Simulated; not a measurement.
## KCdF3 (Pm-3m): following an unstable mode

Aim: this structure of KCdF3 (Pm-3m) is to be tested for unstable modes, and one is followed downhill.

Program: an electronic-structure code. Level of theory: DFT PBEsol, scalar-relativistic, plane waves, PAW; PAW set soft_1. Results are calculated unless marked as measured.

### 1. Starting point

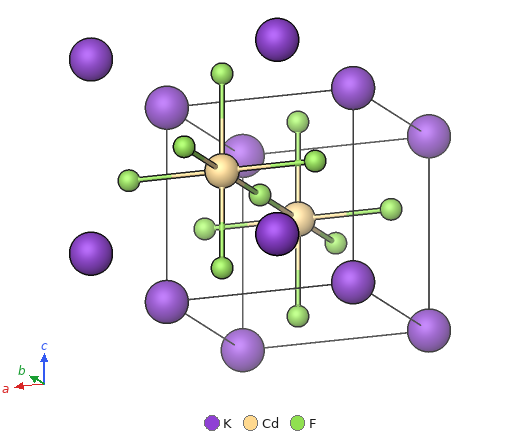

The starting structure, seen from a free direction (potassium purple, cadmium orange, fluorine green). 1×2×1 cells are drawn. Some periodic images of atoms are drawn too.

### 2. Response at finite wavevector

The cell comes from relaxations at this level that are not shown. Stability and thermal properties need the whole zone. Linear response on a 4×4×4 q mesh gives force constants as far as a supercell of that size would, and the tensors from the zone-centre run are typed in so that the long-range dipole term is interpolated apart.

input.yaml reads:

```yaml
crystal:
  lattice:
    - [4.3853585298, 0.0, 0.0]
    - [0.0, 4.3853585298, 0.0]
    - [0.0, 0.0, 4.3853585298]
  atoms:
    - { symbol: K, position: [0.0, 0.0, 0.0] }
    - { symbol: Cd, position: [0.5, 0.5, 0.5] }
    - { symbol: F, position: [0.0, 0.5, 0.5] }
    - { symbol: F, position: [0.5, 0.0, 0.5] }
    - { symbol: F, position: [0.5, 0.5, 0.0] }
kpoints:
  mp_grid: { grid: [8, 8, 8] }
hamiltonian:
  xc: pbesol
  pseudopotentials: { kind: paw, paw: { folder: soft_1 }, xc_functional: pbe }
scf:
  occupations: { method: fixed }
output:
  eigenvalues: true
phonons:
  method: dfpt
  qmesh: [4, 4, 4]
  temperatures: { t_max: 1000, t_step: 50 }
  qpath:
    path:
      - [[0.0, 0.0, 0.0], [0.0, 0.5, 0.0], [0.5, 0.5, 0.0], [0.0, 0.0, 0.0], [0.5, 0.5, 0.5], [0.0, 0.5, 0.0]]
      - [[0.5, 0.5, 0.5], [0.5, 0.5, 0.0]]
    npoints: 10
  non_analytic_term:
    high_frequency_dielectric_tensor: [[2.3682, 0.0, 0.0], [0.0, 2.3682, 0.0], [0.0, 0.0, 2.3682]]
    born_effective_charges:
      - { species: K, tensor: [[1.1973, 0.0, 0.0], [0.0, 1.1973, 0.0], [0.0, 0.0, 1.1973]] }
      - { species: Cd, tensor: [[2.324, 0.0, 0.0], [0.0, 2.324, 0.0], [0.0, 0.0, 2.324]] }
      - { species: F, tensor: [[-1.7887, 0.0, 0.0], [0.0, -0.8663, 0.0], [0.0, 0.0, -0.8663]] }
      - { species: F, tensor: [[-0.8663, 0.0, 0.0], [0.0, -1.7887, 0.0], [0.0, 0.0, -0.8663]] }
      - { species: F, tensor: [[-0.8663, 0.0, 0.0], [0.0, -0.8663, 0.0], [0.0, 0.0, -1.7887]] }
    source: "zone-centre run at this cell"
```

Started as:

```bash
dft run input.yaml --threads 4 --pin off --max-ram 10240MiB --backend cpu --events-out ev --progress --plain --runs-dir out
```

Numbers of over 12 decimals in the logs are rounded to 6 here.

Output:

```text
Engine: dft, aarch64-unknown-linux-gnu
Pseudopotentials: kind: paw
Pseudopotential: K, paw, valence charge 9, recommended cutoff 420 eV (normal), soft_1/K.paw
Pseudopotential: Cd, paw, valence charge 20, recommended cutoff 420 eV (normal), soft_1/Cd.paw
Pseudopotential: F, paw, valence charge 7, recommended cutoff 420 eV (normal), soft_1/F.paw
Functional definition: PBEsol
  exchange = pbesol_x
  correlation = pbesol_c
Crystal: 5 atoms, lattice volume = 84.336 Å³
Basis set: ecut = 420 eV, 1647 PW (Γ), exchange–correlation on 60×60×60 points (8 copies of the dense FFT grid, shifted against one another)
Bands: 30, of which v1, the nominal top of the filled ones, is band 25 counted from 1 (24 counted from 0)
Symmetry: 48 space group operations
k-points: 35 of 512
Non-local potential: K, projectors of the file, l = 0: 3, l = 1: 2, l = 2: 2
Non-local potential: Cd, projectors of the file, l = 0: 3, l = 1: 2, l = 2: 2, l = 3: 1
Non-local potential: F, projectors of the file, l = 0: 2, l = 1: 2, l = 2: 1
PAW form: soft (Blöchl's): semilocal exchange-correlation on the pseudo side does not see the compensation charge
PAW frozen core: K, regenerated for the run's functional, and the local potential with it (the file was generated under x = pbe(κ = 0.804, μ = 0.219515), c = pbe(β = 0.066725))
PAW frozen core: Cd, regenerated for the run's functional, and the local potential with it (the file was generated under x = pbe(κ = 0.804, μ = 0.219515), c = pbe(β = 0.066725))
PAW frozen core: F, regenerated for the run's functional, and the local potential with it (the file was generated under x = pbe(κ = 0.804, μ = 0.219515), c = pbe(β = 0.066725))
PAW one-centre angular grid: K, 110 points (default); XC on 64 Gauss nodes
PAW one-centre angular grid: Cd, 590 points (default); XC on 64 Gauss nodes
PAW one-centre angular grid: F, 110 points (default); XC on 64 Gauss nodes
Initial density: superposition of atomic densities (chi_scale 0.1, normalization cell, long waves kept (reshape's long-wave potential 0.00 eV rms))
Initial wavefunctions: pseudopotential atomic-orbital guess
Functional: x = pbesol(κ = 0.804, μ = 0.123457), c = pbesol(β = 0.046)
SCF iter   1: F=—  HF=-12114.354701 eV  |F-HF|=—  |Δ(HF+E_count)|=         —  Δρ=2.08e-1  dr2=3.07e1  ethr=3.10e-3  ⟨swp⟩=4.4  Hψ=3814  notcnv=0  defer=66
preconditioner: auto → Resta (q_TF=auto, 2.501 Å⁻¹)  ε∞=3.9  [insulator: Δε(μ)=0.662 eV  Ē_g=14.906 eV  n_scr=26 (ndim 8)  ℏωp=25.6 eV  f_vac=0.069  ε∞_Penn≈3.9]
SCF iter   2: F=—  HF=-12105.863084 eV  |F-HF|=—  |Δ(HF+E_count)|=    8.49e0  Δρ=7.21e-2  dr2=2.54e0  ethr=3.10e-3  ⟨swp⟩=3.9  Hψ=2828  notcnv=0  defer=92
SCF iter   3: F=—  HF=-12105.263606 eV  |F-HF|=—  |Δ(HF+E_count)|=   5.99e-1  Δρ=2.21e-2  dr2=4.88e-1  ethr=3.10e-3  ⟨swp⟩=2.0  Hψ=2146  notcnv=0  defer=59
SCF iter   4: F=—  HF=-12105.118534 eV  |F-HF|=—  |Δ(HF+E_count)|=   1.45e-1  Δρ=5.98e-3  dr2=4.24e-2  ethr=9.76e-4  ⟨swp⟩=2.7  Hψ=1912  notcnv=0  defer=92
SCF iter   5: F=—  HF=-12105.114991 eV  |F-HF|=—  |Δ(HF+E_count)|=   3.54e-3  Δρ=2.08e-3  dr2=3.58e-3  ethr=8.47e-5  ⟨swp⟩=2.3  Hψ=1926  notcnv=0  defer=97
SCF iter   6: F=—  HF=-12105.116637 eV  |F-HF|=—  |Δ(HF+E_count)|=   1.65e-3  Δρ=5.35e-4  dr2=1.77e-4  ethr=7.16e-6  ⟨swp⟩=2.9  Hψ=1862  notcnv=0  defer=99
SCF iter   7: F=—  HF=-12105.116761 eV  |F-HF|=—  |Δ(HF+E_count)|=   1.24e-4  Δρ=6.42e-5  dr2=2.67e-6  ethr=3.53e-7  ⟨swp⟩=2.0  Hψ=1916  notcnv=0  defer=97
SCF iter   8: F=—  HF=-12105.116769 eV  |F-HF|=—  |Δ(HF+E_count)|=   8.22e-6  Δρ=1.22e-5  dr2=1.14e-7  ethr=5.35e-9  ⟨swp⟩=2.0  Hψ=1698  notcnv=0  defer=55
SCF iter   9: F=—  HF=-12105.116770 eV  |F-HF|=—  |Δ(HF+E_count)|=   5.94e-7  Δρ=2.20e-6  dr2=4.76e-9  ethr=2.29e-10  ⟨swp⟩=2.0  Hψ=1733  notcnv=0  defer=66
SCF iter  10: F=—  HF=-12105.116770 eV  |F-HF|=—  |Δ(HF+E_count)|=   2.54e-8  Δρ=5.39e-7  dr2=3.54e-10  ethr=9.53e-12  ⟨swp⟩=2.0  Hψ=1695  notcnv=0  defer=71
SCF iter  11: F=—  HF=-12105.116770 eV  |F-HF|=—  |Δ(HF+E_count)|=  6.44e-10  Δρ=3.55e-7  dr2=7.73e-11  ethr=1.00e-12  ⟨swp⟩=2.0  Hψ=1625  notcnv=0  defer=71
SCF iter  12: F=-12105.116770 eV  HF=-12105.116770 eV  |F-HF|=3.64e-12  |Δ(HF+E_count)|=  1.46e-11  Δρ=8.08e-8  dr2=4.75e-12  ethr=1.00e-12  ⟨swp⟩=10.8  Hψ=5961  notcnv=0
SCF 1 converged in 12 iterations: F = -12105.116770 eV  dr2 = 4.75e-12
  greatest PAW one-centre occupation: 1.000 electrons in one spin orbital (limit 2), on the Cd atom at site 1 (counted from 0), in its partial waves of l = 1
NSCF: frozen V_eff on 35 k-points
NSCF: frozen V_eff on 125 k-points
DFPT response loops at q = (0, 0, 0) (fractional): preconditioner auto → none (the input reference at scf.mixing.eps_inf says where Resta's filter doesn't serve); β = 0.50; Broyden in place of MSR1
NSCF: frozen V_eff on 400 k-points
DFPT response loops at q = (0, 0, 0.25) (fractional): mixed as the last ones told, above
NSCF: frozen V_eff on 250 k-points
DFPT response loops at q = (0, 0, -0.5) (fractional): mixed as the last ones told, above
NSCF: frozen V_eff on 640 k-points
DFPT response loops at q = (0, 0.25, 0.25) (fractional): mixed as the last ones told, above
NSCF: frozen V_eff on 400 k-points
DFPT response loops at q = (0, 0.25, -0.5) (fractional): mixed as the last ones told, above
NSCF: frozen V_eff on 250 k-points
DFPT response loops at q = (0, -0.5, -0.5) (fractional): mixed as the last ones told, above
NSCF: frozen V_eff on 1024 k-points
DFPT response loops at q = (0.25, 0.25, 0.25) (fractional): mixed as the last ones told, above
NSCF: frozen V_eff on 640 k-points
DFPT response loops at q = (0.25, 0.25, -0.5) (fractional): mixed as the last ones told, above
NSCF: frozen V_eff on 400 k-points
DFPT response loops at q = (0.25, -0.5, -0.5) (fractional): mixed as the last ones told, above
NSCF: frozen V_eff on 250 k-points
DFPT response loops at q = (-0.5, -0.5, -0.5) (fractional): mixed as the last ones told, above
SCF converged after 12 iterations
Free energy (F): -12105.116770 eV
Harris-Foulkes:  -12105.116770 eV  (|F-HF|=3.64e-12)
Internal energy: -12105.116770 eV  (E = F + TS)
E sigma→0 (E₀):  -12105.116770 eV
Fermi energy:    3.943391 eV
--- Per-component energies (eV) ---
  E_band       = -697.681806
  E_kinetic    = 1286.147212
  E_local      = -6505.914962  (includes V_loc(G=0)·N_el)
  E_nonlocal   = 402.929763
  E_hartree    = 2789.877393
  E_xc         = -516.046956
  E_vxc        = -652.458316  (∫ρ·V_xc dr)
  E_paw        = -5388.352051  (= ΣΔE_a)
  E_vpaw       = -808.142396  (= ΣTr[D̂ρ^β])
  E_aug_tail   = 0.002202  (compensation charges beyond the density's cutoff)
  E_ewald      = -4174.336546
  E_core_change = 0.577174  (= ΣΔE_core)
  E_smearing   = -0.000000  (= −TS)
  E_closure    = -0.000000  (closes the sum)
  Σ components = -12105.116770   (vs F -12105.116770, Δ=0.00e0)
--- Band table (eV; the first three rows and the last of 35) ---
  k-point 0: bands = [... 21 lower, 2.1032, 2.1631, 2.1631, 2.1631, 6.9032, 12.1362, 12.1362, 12.5074, ... 1 higher]
  k-point 1: bands = [... 21 lower, 2.1114, 2.1256, 2.1738, 2.1738, 7.1701, 12.1583, 12.2339, 12.5995, ... 1 higher]
  k-point 2: bands = [... 21 lower, 2.1096, 2.1096, 2.2236, 2.2236, 7.8869, 11.8975, 12.4788, 13.1197, ... 1 higher]
  k-point 34: bands = [... 21 lower, 2.5232, 2.5232, 3.9434, 3.9434, 11.5804, 11.5804, 11.5804, 12.7265, ... 1 higher]
--- Phonons (Γ-DFPT): 4 representative perturbations + reference (Σ response iterations 13) ---
  ASR residual: 2.261e-4 → 0.000e0 eV/Å²; symmetrization residual: 8.838e-6 eV/Å²
  ASR residual per site (eV/Å²): 3.64e-5 1.31e-5 2.26e-4 2.26e-4 2.26e-4
  Γ frequencies (cm⁻¹): -42.28 -42.28 -42.28 0.00 0.00 0.00 33.47 33.47 33.47 124.46 124.46 124.46 426.91 426.91 426.91
--- Phonons (arbitrary-q DFPT): 10 irreducible q on the 4×4×4 mesh ---
  q = [0.0000, 0.0000, 0.0000] (star 1, of the zone-centre solve; hermiticity 1.56e-6, symmetrization 1.21e-11): -42.28 -42.28 -42.28 -0.00 0.00 0.00 33.47 33.47 33.47 124.46 124.46 124.46 426.91 426.91 426.91
  q = [0.0000, 0.0000, 0.2500] (star 6, 9 solved perturbations in 1560 linear systems a pass and spin channel, the states on 200 of 512 k-point pairs; hermiticity 7.22e-7, symmetrization 1.57e-12): -37.55 -37.55 17.76 17.76 49.64 56.79 56.79 81.76 116.87 116.87 119.38 195.73 426.49 426.49 469.61
  q = [0.0000, 0.0000, -0.5000] (star 3, 9 solved perturbations in 975 linear systems a pass and spin channel, the states on 125 of 512 k-point pairs; hermiticity 1.05e-6, symmetrization 7.88e-12): -30.99 -30.99 14.69 14.69 61.44 88.97 88.97 97.93 97.93 104.79 136.70 220.14 426.08 426.08 451.20
  q = [0.0000, 0.2500, 0.2500] (star 12, 9 solved perturbations in 2460 linear systems a pass and spin channel, the states on 320 of 512 k-point pairs; hermiticity 1.07e-6, symmetrization 1.31e-13): -59.05 -38.51 -28.76 42.40 45.03 58.50 80.86 103.01 109.93 123.14 161.42 195.86 385.31 426.08 484.88
  q = [0.0000, 0.2500, -0.5000] (star 12, 15 solved perturbations on 200 of 512 k-point pairs; hermiticity 8.73e-7, symmetrization 8.70e-13): -72.36 -32.29 -8.08 10.55 45.52 83.50 93.02 93.35 113.36 155.04 163.66 213.23 364.90 425.66 480.86
  q = [0.0000, -0.5000, -0.5000] (star 3, 9 solved perturbations in 975 linear systems a pass and spin channel, the states on 125 of 512 k-point pairs; hermiticity 8.99e-7, symmetrization 7.63e-13): -96.57 -45.85 -45.85 34.26 75.39 75.39 77.22 118.77 118.77 176.73 201.36 201.36 326.59 425.24 485.15
  q = [0.2500, 0.2500, 0.2500] (star 8, 4 solved perturbations in 1376 linear systems a pass and spin channel, the states on 512 of 512 k-point pairs; hermiticity 6.26e-7, symmetrization 2.13e-12): -64.21 -52.37 -52.37 4.14 4.14 57.53 116.72 116.72 124.65 156.93 156.93 194.59 384.78 384.78 498.27
  q = [0.2500, 0.2500, -0.5000] (star 12, 9 solved perturbations in 2460 linear systems a pass and spin channel, the states on 320 of 512 k-point pairs; hermiticity 7.52e-7, symmetrization 2.81e-12): -77.52 -64.05 -51.10 -22.64 20.03 45.08 118.14 138.19 147.65 155.51 169.12 206.74 355.53 384.24 498.75
  q = [0.2500, -0.5000, -0.5000] (star 6, 9 solved perturbations in 1560 linear systems a pass and spin channel, the states on 200 of 512 k-point pairs; hermiticity 6.41e-7, symmetrization 9.06e-13): -97.10 -70.40 -70.40 3.51 3.51 21.78 137.45 150.74 150.74 174.29 195.53 195.53 326.51 372.27 503.16
  q = [-0.5000, -0.5000, -0.5000] (star 1, 4 solved perturbations in 350 linear systems a pass and spin channel, the states on 125 of 512 k-point pairs; hermiticity 8.11e-10, symmetrization 7.77e-12): -97.64 -97.64 -97.64 -20.06 -20.06 -20.06 172.38 172.38 172.38 184.52 184.52 184.52 326.42 326.42 508.67
  sum rule: each row above includes the acoustic sum rule's correction from the zone centre's row sums; it moved no ω² by more than (1.80 cm⁻¹)²
  mesh force constants: q→R imaginary residual 7.19e-19; ASR residual 2.261e-4 → 0.000e0 eV/Å²; symmetrization residual 1.243e-14 eV/Å²
  interpolated dispersion: 63 rows × 15 modes
  density of states and harmonic sums: on the 16×16×16 q-mesh, interpolated from the force constants of a 4×4×4 supercell (with the dipole–dipole term of supplied tensors)
  largest difference from the sums on the solved wave vectors: F 1.30e-1 eV, S 1.47e-4 and C_V 1.79e-5 eV/K
  zero-point energy: 0.137848 eV/cell   skipped modes (ω ≤ 0): 551, of them read as no rigid motion or as one in doubt: 548 (3.341e0 modes/cell left out, lowest -97.64 cm⁻¹)   left out of the sums: 2.23e-1 of the cell's modes: C_V's classical limit lies that fraction below 3 k_B per atom; for a crystal, a wire or a layer, F and S can be off by more, and a phonons.interpolated_qmesh denser along its periods is the remedy for the sampling
```

It took 14 min on 4 threads of Arm Neoverse V1, shared host; peak memory 2.9 GiB; 57 min of CPU time.

This step gave:

```yaml
gap_on_the_k_mesh: 2.960 eV
volume_per_atom: 16.87 Å³
sum_rule_residual_before_enforcement: 2.26e-4 eV/Å²
lowest_frequency_on_the_path: -97.64 cm⁻¹
point_group: m-3m
highest_frequency_on_the_path_or_at_a_solved_wavevector: 508.7 cm⁻¹
highest_optical_mode_at_the_zone_centre_no_lo_to_term: 426.9 cm⁻¹
lowest_optical_zone_centre_mode: -42.28 cm⁻¹
lowest_mode_on_the_q_mesh_acoustic_modes_at_gamma_apart: -97.64 cm⁻¹
```

Frequencies (cm⁻¹) solved at each irreducible wavevector; negative means imaginary. Frequencies by wavevector, by row:

```tsv
q in reciprocal lattice units	star	mode 1	mode 2	mode 3	mode 4	mode 13	mode 14	mode 15
0 0 0	1	-42.3	-42.3	-42.3	0	426.9	426.9	426.9
0 0 0.25	6	-37.5	-37.5	17.8	17.8	426.5	426.5	469.6
0 0 -0.5	3	-31	-31	14.7	14.7	426.1	426.1	451.2
0 0.25 0.25	12	-59	-38.5	-28.8	42.4	385.3	426.1	484.9
0 0.25 -0.5	12	-72.4	-32.3	-8.1	10.6	364.9	425.7	480.9
0 -0.5 -0.5	3	-96.6	-45.9	-45.9	34.3	326.6	425.2	485.1
0.25 0.25 0.25	8	-64.2	-52.4	-52.4	4.1	384.8	384.8	498.3
0.25 0.25 -0.5	12	-77.5	-64	-51.1	-22.6	355.5	384.2	498.8
0.25 -0.5 -0.5	6	-97.1	-70.4	-70.4	3.5	326.5	372.3	503.2
-0.5 -0.5 -0.5	1	-97.6	-97.6	-97.6	-20.1	326.4	326.4	508.7
```

Interpolated from a 4×4×4 q mesh, with the LO-TO term (at Γ the limit along the path; where Γ stands inside the path, tables give the limit on arrival). The phonon branches at the labelled points (cm⁻¹):

```tsv
point	branch 1	branch 2	branch 3	branch 4	branch 12	branch 13	branch 14	branch 15
Γ	-42	-42	0	0	185	427	427	485
X	-31	-31	15	15	220	426	426	451
M	-97	-46	-46	34	201	327	425	485
Γ	-42	-42	0	0	185	427	427	485
R	-98	-98	-98	-20	184	326	326	509
X	-31	-31	15	15	220	426	426	451
jump to R	-98	-98	-98	-20	184	326	326	509
M	-97	-46	-46	34	201	327	425	485
```

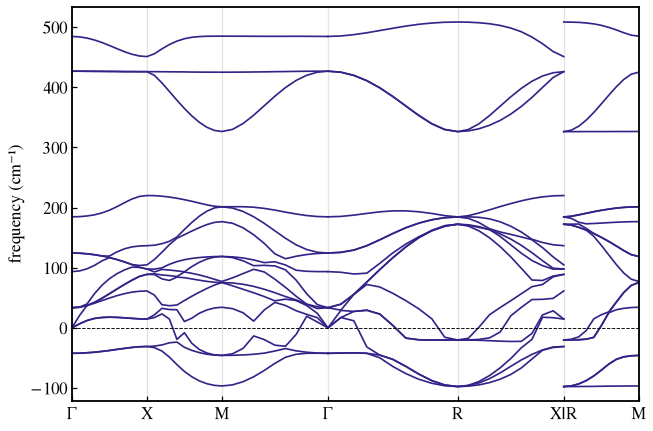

Phonon branches along the path.

Symmetry leaves 10 wavevectors to solve. The lowest mode among them, the acoustic zeros apart, lies at q = (-0.5, -0.5, -0.5) and is imaginary, 97.6i cm⁻¹, so the energy falls along it.

### 3. The mode frozen in, largest atomic shift 0 Å

The mode followed lies at q = (-0.5, -0.5, -0.5) with frequency 97.6i cm⁻¹ and is 3-fold degenerate, the softest among the wavevectors solved. At small amplitude the distorted cell has space group no. 140 by a symmetry search on the positions. The undistorted cell that holds it gives the zero of energy on the same k mesh.

System of this step: KCdF3. The structure is cubic, space group Pm-3m (No. 221). Conventional cell: a = 4.385 Å, b = 4.385 Å, c = 4.385 Å, α = 90.00°, β = 90.00°, γ = 90.00°. Nearest to K lie 12 F at 3.10 Å. Nearest to Cd lie 6 F at 2.19 Å. Nearest to F lie 2 Cd at 2.19 Å and 4 K at 3.10 Å. Farther neighbours and most contacts between anions are not listed.

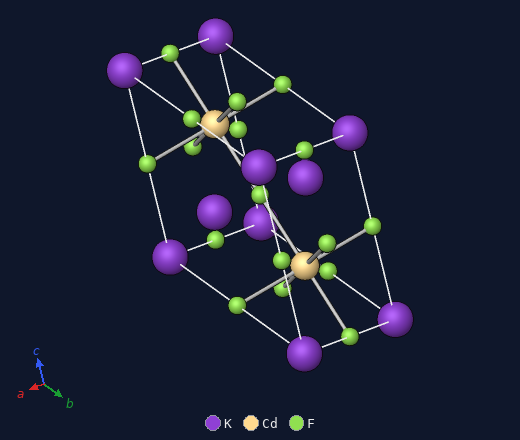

The cell of this step (potassium purple, cadmium orange, fluorine green). Some periodic images of atoms are drawn too.

input.yaml reads:

```yaml
crystal:
  lattice:
    - [4.3853585298, 4.3853585298, 0.0]
    - [4.3853585298, 0.0, 4.3853585298]
    - [4.3853585298, 0.0, -4.3853585298]
  atoms:
    - { symbol: K, position: [0.0, 0.0, 0.0] }
    - { symbol: K, position: [0.0, 0.5, 0.5] }
    - { symbol: Cd, position: [0.5, 0.25, 0.75] }
    - { symbol: Cd, position: [0.5, 0.75, 0.25] }
    - { symbol: F, position: [0.5, 0.5, 0.0] }
    - { symbol: F, position: [0.5, 0.0, 0.5] }
    - { symbol: F, position: [0.0, 0.5, 0.0] }
    - { symbol: F, position: [0.0, 0.0, 0.5] }
    - { symbol: F, position: [0.5, 0.0, 1.0] }
    - { symbol: F, position: [0.5, 0.5, 0.5] }
kpoints:
  mp_grid: { grid: [6, 6, 6] }
hamiltonian:
  xc: pbesol
  pseudopotentials: { kind: paw, paw: { folder: soft_1 }, xc_functional: pbe }
scf:
  occupations: { method: gaussian, width: 0.02 }
output:
  forces: true
  stress: true
  eigenvalues: true
```

Output:

```text
[...]
Crystal: 10 atoms, lattice volume = 168.673 Å³
Basis set: ecut = 420 eV, 3287 PW (Γ), exchange–correlation on 90×90×90 points (8 copies of the dense FFT grid, shifted against one another)
Bands: 60, of which v1, the nominal top of the filled ones, is band 50 counted from 1 (49 counted from 0)
Symmetry: 96 space group operations
[...]
k-points: 16 of 216
[...]
k-point 0: bands = [... 46 lower, 2.5232, 2.5232, 3.9433, 3.9433, 6.9031, 11.5804, 11.5804, 11.5804, ... 4 higher]
  k-point 1: bands = [... 46 lower, 2.4617, 2.4938, 3.7709, 3.7709, 7.2491, 11.1794, 11.7893, 11.7893, ... 4 higher]
  k-point 2: bands = [... 46 lower, 2.4145, 2.4147, 3.3291, 3.3291, 8.1148, 10.3081, 12.2924, 12.2924, ... 4 higher]
  k-point 15: bands = [... 46 lower, 2.3399, 2.4430, 2.8312, 3.6218, 9.6793, 10.3086, 11.0437, 11.7039, ... 4 higher]
[key lines of the parts left out:]
SCF converged after 9 iterations
Free energy (F): -24210.233489 eV
Fermi energy:    5.423297 eV
P = ⅓ Tr σ = 0.0038 GPa (0.038 kbar)
```

Wall time 3 s (4 threads); peak memory 0.59 GiB.

This step gave:

| Quantity | Value |
| --- | --- |
| pressure | 0.003767 GPa |
| energy from the undistorted cell | 0 meV/atom |

At this level the gap is 2.96 eV on the k-mesh of the self-consistent run, which can miss the band edges.

### 4. The mode frozen in, largest atomic shift 0.45 Å

The atoms are moved along the unstable eigenvector, the largest shift by 0.45 Å, with the cell fixed.

input.yaml, the sections that differ from step 3:

```yaml
crystal:
  lattice:
    - [4.3853585298, 4.3853585298, 0.0]
    - [4.3853585298, 0.0, 4.3853585298]
    - [4.3853585298, 0.0, -4.3853585298]
  atoms:
    - { symbol: K, position: [0.0, 0.0, 0.0] }
    - { symbol: K, position: [0.0, 0.5, 0.5] }
    - { symbol: Cd, position: [0.5, 0.25, 0.75] }
    - { symbol: Cd, position: [0.5, 0.75, 0.25] }
    - { symbol: F, position: [0.5, 0.5513070935, -0.0513070935] }
    - { symbol: F, position: [0.5, -0.0513070935, 0.5513070935] }
    - { symbol: F, position: [0.0, 0.5, 0.0] }
    - { symbol: F, position: [0.0, 0.0, 0.5] }
    - { symbol: F, position: [0.5, 0.0513070935, 1.0513070935] }
    - { symbol: F, position: [0.5, 0.4486929065, 0.4486929065] }
# kpoints, hamiltonian, scf, output: as in step 3
```

Output:

```text
[...]
Crystal: 10 atoms, lattice volume = 168.673 Å³
Basis set: ecut = 420 eV, 3287 PW (Γ), exchange–correlation on 90×90×90 points (8 copies of the dense FFT grid, shifted against one another)
Bands: 60, of which v1, the nominal top of the filled ones, is band 50 counted from 1 (49 counted from 0)
Symmetry: 16 space group operations
[...]
k-points: 30 of 216
[...]
k-point 0: bands = [... 46 lower, 2.4091, 2.4091, 3.5518, 3.6933, 6.7139, 11.5695, 11.5755, 11.5755, ... 4 higher]
  k-point 1: bands = [... 46 lower, 2.3584, 2.3779, 3.4143, 3.5321, 7.0484, 10.9932, 11.7416, 11.7675, ... 4 higher]
  k-point 2: bands = [... 46 lower, 2.3624, 2.3797, 3.0597, 3.1202, 7.8906, 10.0592, 12.1382, 12.2491, ... 4 higher]
  k-point 29: bands = [... 46 lower, 2.2061, 2.2061, 2.7052, 3.5535, 9.1969, 10.3779, 10.6591, 12.3307, ... 4 higher]
[key lines of the parts left out:]
SCF converged after 10 iterations
Free energy (F): -24210.389287 eV
Fermi energy:    5.203561 eV
P = ⅓ Tr σ = -1.4286 GPa (-14.286 kbar)
```

Wall time 5.7 s (4 threads); peak memory 0.66 GiB; 22 s of CPU time.

This step gave:

```yaml
pressure: -1.429 GPa
gap_on_the_k_mesh: 3.021 eV
energy_from_the_undistorted_cell: -15.58 meV/atom
```

The energy, extrapolated to zero smearing, is -15.58 meV/atom against the undistorted cell.

The run ends at a pressure of -1.43 GPa, with forces up to 0.054 eV/Å.

(Part 1 of 3 ends here.)

[Logs are printed without paths, hosts, clocks, repeated set-up lines and the standing remarks that a program may print on its own settings, such as how far it seeks lower states.]

[Hosts, paths, dates, database ids (printed as entryN), source tags and the programs' standing remarks are cut or masked in the printed files.]
